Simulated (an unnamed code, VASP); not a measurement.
# GaAs in two plane-wave programs

One calculation is typed for both programs; each brings its own data sets and cutoff. How far apart do they land?

Main program and level: unnamed code; plane waves, with VASP 6.6.1 beside it; zone-centre phonons at PBEsol with D3(BJ).

**1. The starting structure**

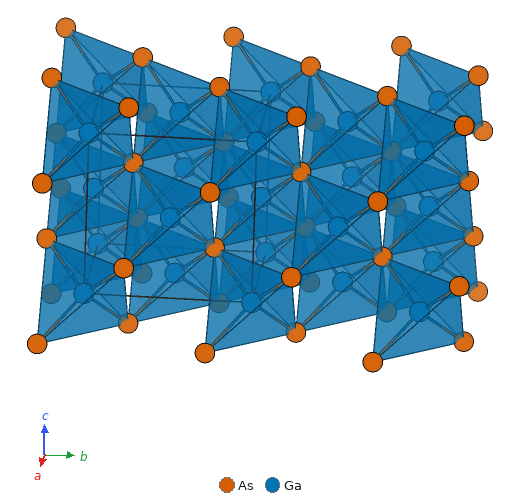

The cell as given, slightly off an axis (arsenic orange, gallium blue). 1×2×1 cells are drawn. This picture shows the conventional cell, with its axes. Some periodic images of atoms are drawn too.

Coordinates:

```
As Ga
1.0
     0.00000    2.80268    2.80268
     2.80268    0.00000    2.80268
     2.80268    2.80268    0.00000
As Ga
1 1
Direct
  0.75000 0.75000 0.75000
  0.00000 0.00000 0.00000
```

**2. VASP: zone-centre phonons, PBEsol with D3(BJ)**

Second derivatives magnify differences that forces hide, and they need a tight electronic threshold.

Lines of VASP's logs that name or quote its potential files are left out.

Contents of INCAR:

```
SYSTEM = GaAs
PREC = Accurate
ENCUT = 450
EDIFF = 1E-08
NELM = 100
ISMEAR = 0
SIGMA = 0.03
LREAL = .FALSE.
ALGO = Normal
GGA = PS
IVDW = 12
NBANDS = 15
LORBIT = 11
LWAVE = .FALSE.
LCHARG = .FALSE.
KPAR = 8
IBRION = 6
NFREE = 2
POTIM = 0.015
NSW = 1
ISIF = 2
```

Contents of POSCAR:

```
GaAs
1.0
    0.0000000000      2.8026846364      2.8026846364
    2.8026846364      0.0000000000      2.8026846364
    2.8026846364      2.8026846364      0.0000000000
As Ga
1 1
Direct
    0.7500000000      0.7500000000      0.7500000000
    0.0000000000      0.0000000000      0.0000000000
```

Contents of KPOINTS:

```
Automatic mesh
0
Gamma
10 10 10
0 0 0
```

PAW data sets: As and Ga_d (PBE family, release 64).

Run with:

```sh
$ mpirun -np 8 vasp_std
```

Numbers of over 12 decimals in the logs are rounded to 6 here.

Output:

```text
[banner, memory and clock lines left out]
running    8 mpi-ranks, on    1 nodes
 distrk:  each k-point on    1 cores,    8 groups
 distr:  one band on    1 cores,    1 groups

 POSCAR found type information on POSCAR AsGa
 POSCAR found :  2 types and       2 ions
|                                                                             |
|           W    W    AA    RRRRR   N    N  II  N    N   GGGG   !!!           |
|           W    W   A  A   R    R  NN   N  II  NN   N  G    G  !!!           |
|           W    W  A    A  R    R  N N  N  II  N N  N  G       !!!           |
|           W WW W  AAAAAA  RRRRR   N  N N  II  N  N N  G  GGG   !            |
|           WW  WW  A    A  R   R   N   NN  II  N   NN  G    G                |
|           W    W  A    A  R    R  N    N  II  N    N   GGGG   !!!           |
|                                                                             |
|     For optimal performance we recommend to set                             |
|       NCORE = 2 up to number-of-cores-per-socket                            |
|     NCORE specifies how many cores store one orbital (NPAR=cpu/NCORE).      |
|     This setting can greatly improve the performance of VASP for DFT.       |
|     The default, NCORE=1 might be grossly inefficient on modern             |
|     multi-core architectures or massively parallel machines. Do your        |
|     Unfortunately you need to use the default for GW and RPA                |
|     calculations (for HF NCORE is supported but not extensively tested      |
|     yet).                                                                   |
|                                                                             |

|                                                                             |
|               ----> ADVICE to this user running VASP <----                  |
|                                                                             |
|     You enforced a specific xc type in the INCAR file but a different       |
|     [... a line on the potential file left out ...]
|     I HOPE YOU KNOW WHAT YOU ARE DOING!                                     |
|                                                                             |

 LDA part: xc-table for (Slater+PW92), standard interpolation
 POSCAR, INCAR and KPOINTS ok, starting setup
 FFT: planning ... GRIDC
 FFT: planning ... GRID_SOFT
 FFT: planning ... GRID
 WAVECAR not read
 entering main loop
       N       E                     dE             d eps       ncg     rms          rms(c)
DAV:   1     0.746308608286E+02    0.74631E+02   -0.84406E+03  1466   0.153E+03
DAV:   2    -0.352372248523E+01   -0.78155E+02   -0.74831E+02  1606   0.289E+02
DAV:   3    -0.920404710686E+01   -0.56803E+01   -0.56613E+01  1711   0.651E+01
DAV:   4    -0.928726953366E+01   -0.83222E-01   -0.83210E-01  1765   0.874E+00
DAV:   5    -0.928848224518E+01   -0.12127E-02   -0.12127E-02  1697   0.912E-01    0.302E+00
DAV:   6    -0.911636748328E+01    0.17211E+00   -0.23937E-01  2204   0.100E+01    0.179E+00
DAV:   7    -0.908237122736E+01    0.33996E-01   -0.64154E-02  2125   0.226E+00    0.541E-01
DAV:   8    -0.908053102188E+01    0.18402E-02   -0.97092E-03  1746   0.120E+00    0.112E-01
DAV:   9    -0.908068354179E+01   -0.15252E-03   -0.71670E-04  1790   0.340E-01    0.419E-02
DAV:  10    -0.908071194691E+01   -0.28405E-04   -0.53958E-05  2058   0.781E-02    0.223E-02
DAV:  11    -0.908073129296E+01   -0.19346E-04   -0.22493E-05  1578   0.504E-02    0.264E-03
DAV:  12    -0.908073133087E+01   -0.37901E-07   -0.87255E-07  1874   0.149E-02    0.182E-03
DAV:  13    -0.908073133056E+01    0.30104E-09   -0.17750E-07  1760   0.352E-03    0.552E-04
DAV:  14    -0.908073132922E+01    0.13442E-08   -0.51601E-09  1370   0.554E-04
   1 F= -.96947055E+01 E0= -.96947055E+01  d E =-.280972E-20
[...]
2 F= -.96935975E+01 E0= -.96935975E+01  d E =-.164609E-13
[...]
3 F= -.96935972E+01 E0= -.96935972E+01  d E =-.182806E-12
[...]
4 F= -.96936028E+01 E0= -.96936028E+01  d E =-.308962E-12
 Finite differences progress:
  Degree of freedom:   2/  2
  Displacement:        1/  2
  Total:               3/  4
 bond charge predicted
       N       E                     dE             d eps       ncg     rms          rms(c)
DAV:   1    -0.907640210435E+01    0.32272E-02   -0.20943E+00  5301   0.986E+00    0.714E-02
DAV:   2    -0.907957324049E+01   -0.31711E-02   -0.31840E-02  6670   0.141E+00    0.448E-02
DAV:   3    -0.907963056113E+01   -0.57321E-04   -0.86746E-04  7200   0.242E-01    0.174E-02
DAV:   4    -0.907962927676E+01    0.12844E-05   -0.19736E-05  6885   0.383E-02    0.377E-03
DAV:   5    -0.907962950058E+01   -0.22381E-06   -0.12702E-06  5838   0.102E-02    0.107E-03
DAV:   6    -0.907962950367E+01   -0.30941E-08   -0.87896E-08  6782   0.252E-03
   5 F= -.96936030E+01 E0= -.96936030E+01  d E =-.413853E-13
 Finite differences progress:
  Degree of freedom:   2/  2
  Displacement:        2/  2
  Total:               4/  4
```

From OUTCAR (step 2):

```text
ion  position               nearest neighbor table
   1  0.750  0.750  0.750-   2 2.43   2 2.43   2 2.43   2 2.43
   2  0.000  0.000  0.000-   1 2.43   1 2.43   1 2.43   1 2.43

  LATTYP: Found a face centered cubic cell.
 ALAT       =     5.6053692728

 Subroutine GETGRP returns: Found 24 space group operations
 (whereof 24 operations were pure point group operations)

The static configuration has the point symmetry T_d .

 Found     47 irreducible k-points:

   k-points           NKPTS =     47   k-points in BZ     NKDIM =     47   number of bands    NBANDS=     15

   dimension x,y,z NGX =    28 NGY =   28 NGZ =   28
   dimension x,y,z NGXF=    56 NGYF=   56 NGZF=   56

   ENCUT  =  450.0 eV  33.07 Ry    5.75 a.u.   6.86  6.86  6.86*2*pi/ulx,y,z

   NELECT =      18.0000    total number of electrons

 k-points in reciprocal lattice and weights: Automatic mesh
   0.00000000  0.00000000  0.00000000       0.001
   0.10000000  0.00000000  0.00000000       0.008
   0.20000000  0.00000000  0.00000000       0.008
   0.30000000  0.00000000  0.00000000       0.008
   0.40000000  0.00000000  0.00000000       0.008
   0.50000000  0.00000000  0.00000000       0.004
   0.10000000  0.10000000  0.00000000       0.006
   0.20000000  0.10000000  0.00000000       0.024
   0.30000000  0.10000000  0.00000000       0.024
[...]
-0.30000000  0.40000000  0.20000000       0.024
  -0.30000000  0.50000000  0.20000000       0.012

 Edisp (eV)   -0.61397

 average (electrostatic) potential at core
       1 -49.9940       2 -66.0189

 E-fermi :   4.2287

 k-point     1 :       0.0000    0.0000    0.0000
  band No.  band energies     occupation
    ...
      5     -10.6884      2.00000
      6      -8.8931      2.00000
      7       4.0014      2.00000
      8       4.0493      2.00000
      9       4.0951      2.00000
     10       4.6987      0.00000
     11       7.7132      0.00000
     12       7.7433      0.00000
     13       7.7757      0.00000
     14      11.5195      0.00000
    ...

 k-point     2 :       0.1000    0.0000    0.0000
  band No.  band energies     occupation
    ...
      5     -10.6886      2.00000
      6      -8.7698      2.00000
      7       2.5126      2.00000
      8       3.8641      2.00000
      9       3.9248      2.00000
     10       5.6214      0.00000
     11       7.9601      0.00000
     12       7.9928      0.00000
     13       8.0338      0.00000
     14      12.1958      0.00000
    ...

 k-point     3 :       0.2000    0.0000    0.0000
  band No.  band energies     occupation
    ...
      5     -10.6885      2.00000
      6      -8.4158      2.00000
      7       0.6720      2.00000
      8       3.5016      2.00000
      9       3.5625      2.00000
     10       5.6852      0.00000
     11       8.4324      0.00000
     12       8.4957      0.00000
     13       9.2393      0.00000
     14      12.9618      0.00000
    ...

 Edisp (eV)   -0.61397

  Total       0.00178     0.00452     0.00452     0.00000     0.12491     0.00000
  in kB       0.06474     0.16446     0.16446     0.00000     4.54534     0.00000
  external pressure =        0.13 kB  Pullay stress =        0.00 kB

  energy-cutoff  :      450.00
  volume of cell :       44.03
      direct lattice vectors                 reciprocal lattice vectors
     0.000000000  2.802684636  2.802684636    -0.178400379  0.178400379  0.178400379
     2.802684636  0.000000000  2.802684636     0.178400379 -0.178400379  0.178400379
     2.802684636  2.802684636  0.000000000     0.178400379  0.178400379 -0.178400379

 POSITION                                       TOTAL-FORCE (eV/Angst)
 -----------------------------------------------------------------------------------
      4.20403      4.20403      4.20403        -0.147411      0.000000      0.000000
     -0.01500      0.00000      0.00000         0.147411      0.000000      0.000000
 -----------------------------------------------------------------------------------
    total drift:                               -0.000761      0.000001      0.000001

  FREE ENERGIE OF THE ION-ELECTRON SYSTEM (eV)
  ---------------------------------------------------
  free  energy   TOTEN  =        -9.6936030426 eV

  energy  without entropy=       -9.6936030426  energy(sigma->0) =       -9.69360304

 Eigenvectors and eigenvalues of the dynamical matrix
 ----------------------------------------------------

   1 f  =    8.159687 THz    51.268828 2PiTHz  272.177877 cm-1    33.745741 meV
             X         Y         Z           dx          dy          dz
      4.204027  4.204027  4.204027    -0.196875   -0.195887   -0.636816
      0.000000  0.000000  0.000000     0.203823    0.202799    0.659289

   2 f  =    8.159687 THz    51.268828 2PiTHz  272.177877 cm-1    33.745741 meV
             X         Y         Z           dx          dy          dz
      4.204027  4.204027  4.204027    -0.653033    0.188406    0.143935
      0.000000  0.000000  0.000000     0.676079   -0.195055   -0.149014

   3 f  =    8.159687 THz    51.268828 2PiTHz  272.177877 cm-1    33.745741 meV
             X         Y         Z           dx          dy          dz
      4.204027  4.204027  4.204027     0.132114    0.639373   -0.237517
      0.000000  0.000000  0.000000    -0.136777   -0.661936    0.245899

   4 f/i=    0.005206 THz     0.032711 2PiTHz    0.173659 cm-1     0.021531 meV
             X         Y         Z           dx          dy          dz
      4.204027  4.204027  4.204027    -0.249741    0.634988   -0.227494
      0.000000  0.000000  0.000000    -0.241228    0.613343   -0.219739

   5 f/i=    0.005206 THz     0.032711 2PiTHz    0.173659 cm-1     0.021531 meV
             X         Y         Z           dx          dy          dz
      4.204027  4.204027  4.204027     0.484359    0.000000   -0.531724
      0.000000  0.000000  0.000000     0.467848    0.000000   -0.513599

   6 f/i=    0.005206 THz     0.032711 2PiTHz    0.173659 cm-1     0.021531 meV
             X         Y         Z           dx          dy          dz
      4.204027  4.204027  4.204027    -0.469425   -0.337822   -0.427610
      0.000000  0.000000  0.000000    -0.453424   -0.326307   -0.413033

 ELASTIC MODULI CONTR FROM IONIC RELAXATION (kBar)
 Direction    XX          YY          ZZ          XY          YZ          ZX
 --------------------------------------------------------------------------------
 XX          -0.0000     -0.0000     -0.0000     -0.0000     -0.0000     -0.0000
 YY          -0.0000     -0.0000     -0.0000     -0.0000     -0.0000     -0.0000
 ZZ          -0.0000     -0.0000     -0.0000     -0.0000     -0.0000     -0.0000
 XY          -0.0000     -0.0000     -0.0000   -256.0017      0.0000      0.0000
 YZ          -0.0000     -0.0000     -0.0000      0.0000   -256.0017      0.0000
 ZX          -0.0000     -0.0000     -0.0000      0.0000      0.0000   -256.0017
 --------------------------------------------------------------------------------

 total charge
# of ion       s       p       d       tot
------------------------------------------
    1        1.210   1.610   0.033   2.854
    2        0.885   0.829   9.999  11.712
--------------------------------------------------
tot          2.095   2.439  10.032  14.566

[... 3 further parts left out ...]
```

CONTCAR:

```
GaAs
   1.00000000000000
     0.0000000000000000    2.8026846364000000    2.8026846364000000
     2.8026846364000000    0.0000000000000000    2.8026846364000000
     2.8026846364000000    2.8026846364000000    0.0000000000000000
  As              Ga
     1     1
Direct
     0.7500000000000000    0.7500000000000000    0.7500000000000000
     0.0026760056777682   -0.0026760056777682   -0.0026760056777682
```

(Part 1 of 2 ends here.)

[Lines on the potential files, build, host, timing and source positions are cut from VASP's logs without a mark.]

[Logs are printed without paths, hosts, clocks, repeated set-up lines and the standing remarks that a program may print on its own settings, such as how far it seeks lower states.]

[Hosts, paths, dates, database ids (printed as entryN), source tags and the programs' standing remarks are cut or masked in the printed files.]
